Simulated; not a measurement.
# Reflectivity of lithium

Lithium (Li), space group Im3̄m (No. 229), a = 3.509 Å. The response was computed with r²SCAN, for independent particles, on a mesh of 16 × 16 × 16 k-points. The carriers enter as a Drude term with a damping of 0.05 eV, which is set by hand.

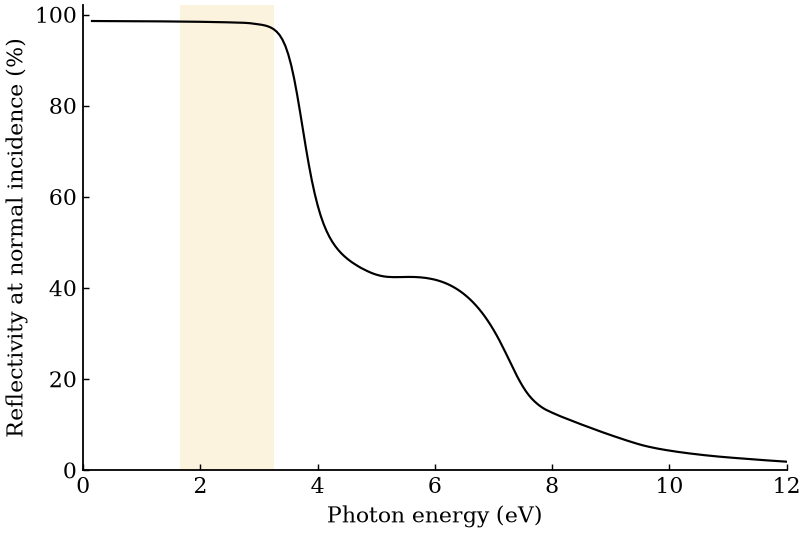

At 0.5 eV the metal reflects 99 % of the light. Within the visible range (shaded) the value runs between 97 and 98 %. Reflectivity falls under one half at 4.3 eV. The carriers alone would have a plasma energy of 6.9 eV; transitions between bands shape the curve as well.

Local fields are left out.

The run (SCF and optical response, r2SCAN, Li, 1 atom, k-mesh 13×13×13, cutoff 500 eV, dense mesh 16×16×16) took 9 s on 4 threads of Intel Xeon at 2.50GHz (Skylake/Cascade Lake), shared host.
